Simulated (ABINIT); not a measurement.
# BN (R3m): G0W0 in ABINIT against the screening cutoff in the self-energy, part 2 of 2

How does the gap of BN (R3m) converge in the screening cutoff in the self-energy?

ABINIT 10.8.3; LDA and many-body steps on it, plane waves. Known limits of the many-body steps: not at the basis limit.

So far. Step 2 (Screening, 6×6×6 mesh, 33 bands, screening to 176.9 eV): Local fields lower ε∞ by 9 %. Step 5 (2.3 Ha): The gap on the mesh goes from 4.13 eV to 5.83 eV, a correction of +1.70 eV.

## 6. 3.2 Ha

Level of this step: G0W0 on LDA, plane waves, norm-conserving pseudopotentials (ABINIT).

The input, run.abi:

```
acell 3*1.0 Angstrom
rprim 
  1.251121783212 0.722335498301 3.372934403305
  -1.251121783212 0.722335498301 3.372934403305
  -0.000000000000 -1.444670996678 3.372934403289
ntypat 2
znucl 5 7
natom 2
typat 1 2
xred 
  0.999671200000 0.999671200000 0.999671200000
  0.332761800000 0.332761800000 0.332761800000
pp_dirpath "pseudos"
pseudos "B.upf, N.upf"
ecut 36
ngkpt 6 6 6
nshiftk 1
shiftk 0 0 0
kptopt 1
chksymbreak 0
istwfk *1
occopt 1
irdwfk 1
optdriver 4
nband 33
gwcalctyp 0
ecutsigx 36
symsigma 1
nkptgw 3
kptgw 
  -0.3333333333 0.3333333333 0.0000000000
  0.5000000000 0.5000000000 0.0000000000
  0.0000000000 0.0000000000 0.0000000000
bdgw 
  3 6
  3 6
  3 7
ecuteps 3.2
irdscr 1
ppmodel 1
indata_prefix "in"
outdata_prefix "out"
tmpdata_prefix "tmp"
```

On the command line:

```bash
$ OMP_NUM_THREADS=1 mpirun -n 4 abinit run.abi > log
```

The log of the run:

```text
.Version 10.8.3 of ABINIT. v10.8.2 released Aug 2026.

 Symmetries : space group R3 m (#160); Bravais hR (rhombohedral)
[... echo of the input left out ...]
== DATASET  1 ==================================================================
-   mpi_nproc: 4, omp_nthreads: 1 (-1 if OMP is not activated)

--- !DatasetInfo
iteration_state: {dtset: 1, }
dimensions: {natom: 2, nkpt: 32, mband: 33, nsppol: 1, nspinor: 1, nspden: 1, mpw: 1289, }
cutoff_energies: {ecut:  36.0, pawecutdg:  -1.0, }
[...]
Band     E0 <VxcDFT>   SigX SigC(E0)      Z dSigC/dE  Sig(E)    E-E0       E
[...]
6  14.067 -14.384  -7.395  -4.486   0.832  -0.202 -12.302   2.082  16.149
        7  14.067 -14.384  -7.395  -4.486   0.832  -0.202 -12.302   2.082  16.149

== END DATASET(S) ==============================================================
================================================================================

 -outvars: echo values of variables after computation  --------
           etotal      0.0000000000E+00
            nband          33
             nkpt          32
          spgroup         160
 [... the other variables as echoed above ...]

 Calculation completed.
```

Wall time 4.2 s (4 MPI ranks of Arm Neoverse V2, shared host); peak memory 0.45 GiB; 17 s of CPU time.

This step gave:

```
G0W0 gap on the points computed              : 5.820 eV
starting gap on the mesh                     : 4.132 eV
k of the valence top                         : -0.3333, 0.3333, 0
k of the conduction bottom                   : 0.5, 0.5, 0
least direct G0W0 gap on the computed points : 6.351 eV
```

Against the run before, the gap moves by −0.009 eV.

## 7. 4.9 Ha

Changes to run.abi since step 6:

```diff
@@ -37,3 +37,3 @@
   3 7
-ecuteps 3.2
+ecuteps 4.9
 irdscr 1
```

The log of the run:

```text
.Version 10.8.3 of ABINIT. v10.8.2 released Aug 2026.

 Symmetries : space group R3 m (#160); Bravais hR (rhombohedral)
[... echo of the input left out ...]
== DATASET  1 ==================================================================
-   mpi_nproc: 4, omp_nthreads: 1 (-1 if OMP is not activated)

--- !DatasetInfo
iteration_state: {dtset: 1, }
dimensions: {natom: 2, nkpt: 32, mband: 33, nsppol: 1, nspinor: 1, nspden: 1, mpw: 1289, }
cutoff_energies: {ecut:  36.0, pawecutdg:  -1.0, }
[...]
Band     E0 <VxcDFT>   SigX SigC(E0)      Z dSigC/dE  Sig(E)    E-E0       E
[...]
6  14.067 -14.384  -7.395  -4.523   0.829  -0.206 -12.338   2.046  16.112
        7  14.067 -14.384  -7.395  -4.523   0.829  -0.206 -12.338   2.046  16.112

== END DATASET(S) ==============================================================
================================================================================

 -outvars: echo values of variables after computation  --------
           etotal      0.0000000000E+00
            nband          33
             nkpt          32
          spgroup         160
 [... the other variables as echoed above ...]

 Calculation completed.
```

Elapsed: 5 s, on 4 MPI ranks; peak memory 0.45 GiB; 20 s of CPU time.

This step gave:

```
G0W0 gap on the points computed              : 5.765 eV
starting gap on the mesh                     : 4.132 eV
k of the valence top                         : -0.3333, 0.3333, 0
k of the conduction bottom                   : 0.5, 0.5, 0
least direct G0W0 gap on the computed points : 6.274 eV
```

Against the run before, the gap moves by −0.055 eV.

## 8. 6.5 Ha

Changes to run.abi since step 7:

```diff
@@ -37,3 +37,3 @@
   3 7
-ecuteps 4.9
+ecuteps 6.5
 irdscr 1
```

The log of the run:

```text
.Version 10.8.3 of ABINIT. v10.8.2 released Aug 2026.

 Symmetries : space group R3 m (#160); Bravais hR (rhombohedral)
[... echo of the input left out ...]
== DATASET  1 ==================================================================
-   mpi_nproc: 4, omp_nthreads: 1 (-1 if OMP is not activated)

--- !DatasetInfo
iteration_state: {dtset: 1, }
dimensions: {natom: 2, nkpt: 32, mband: 33, nsppol: 1, nspinor: 1, nspden: 1, mpw: 1289, }
cutoff_energies: {ecut:  36.0, pawecutdg:  -1.0, }
[...]
Band     E0 <VxcDFT>   SigX SigC(E0)      Z dSigC/dE  Sig(E)    E-E0       E
[...]
6  14.067 -14.384  -7.395  -4.536   0.828  -0.207 -12.352   2.032  16.098
        7  14.067 -14.384  -7.395  -4.536   0.828  -0.207 -12.352   2.032  16.098

== END DATASET(S) ==============================================================
================================================================================

 -outvars: echo values of variables after computation  --------
           etotal      0.0000000000E+00
            nband          33
             nkpt          32
          spgroup         160
 [... the other variables as echoed above ...]

 Calculation completed.
```

Wall time 7.1 s (4 MPI ranks); peak memory 0.72 GiB; 28 s of CPU time.

Numbers from this step:

- G0W0 gap on the points computed: 5.771 eV
- starting gap on the mesh: 4.132 eV
- k of the valence top: -0.3333, 0.3333, 0
- k of the conduction bottom: 0.5, 0.5, 0
- least direct G0W0 gap on the computed points: 6.276 eV

Against the run before, the gap moves by +0.006 eV.

## 9. The runs together

Times are wall times on 4 MPI ranks of Arm Neoverse V2, shared host, good to a factor of about two. A run's time includes the screening step that it read.

```
   run   mesh  bands  screening cutoff (eV)  DFT gap (eV)  gap on the mesh (eV)  direct (eV)  ε∞ used  time
0.7 Ha  6×6×6     33                     19         4.132                 6.710        7.488     3.86  38 s
1.3 Ha  6×6×6     33                   35.4         4.132                 6.252        6.950     3.86  37 s
2.3 Ha  6×6×6     33                   62.6         4.132                 5.829        6.379     3.86  38 s
3.2 Ha  6×6×6     33                   87.1         4.132                 5.820        6.351     3.86  38 s
4.9 Ha  6×6×6     33                  133.3         4.132                 5.765        6.274     3.86  38 s
6.5 Ha  6×6×6     33                  176.9         4.132                 5.771        6.276     3.86  41 s
```

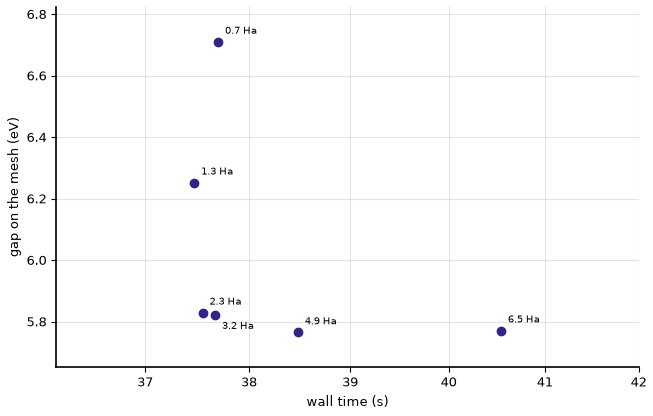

Result against wall time.

## 10. Summary of results

* 0.7 Ha: 6.710 eV
* 1.3 Ha: 6.252 eV
* 2.3 Ha: 5.829 eV
* 3.2 Ha: 5.820 eV
* 4.9 Ha: 5.765 eV
* 6.5 Ha: 5.771 eV
* known limits: not at the basis limit

The setting moved: screening cutoff in the self-energy. From 0.7 Ha to 6.5 Ha the gap moves by −0.94 eV. It holds to 0.03 eV from 4.9 Ha on. Bands and screening cutoff are coupled, so a series along one setting does not show full convergence. Bands and cutoff are finite, so the gap is not at the basis limit. The miss can reach some tenths of an eV and take either sign; the mesh is an error of its own. In the G0W0 runs levels were corrected at 3 k points alone, so a gap called «on the mesh» is the least over those, and an edge elsewhere would be missed.

[Paths, hosts, dates, memory and timing lines, banners, echoed tables and standing remarks are left out of the program output.]

[Logs are printed without paths, hosts, clocks, repeated set-up lines and the standing remarks that a program may print on its own settings, such as how far it seeks lower states.]

[Runs of the session that timed out or met a known fault of the program may be left out.]

[Hosts, paths, dates, database ids (printed as entryN), source tags and the programs' standing remarks are cut or masked in the printed files.]

[G0W0 gaps are taken among the corrected bands and points alone; a level outside them can change the order at an edge.]

[Where the unnamed code stands beside ABINIT at settings called matched, ABINIT's density can come from a denser mesh and the files from another edition; pairs whose starting gaps differed by over 0.03 eV were left out, so agreement reads better than it is.]
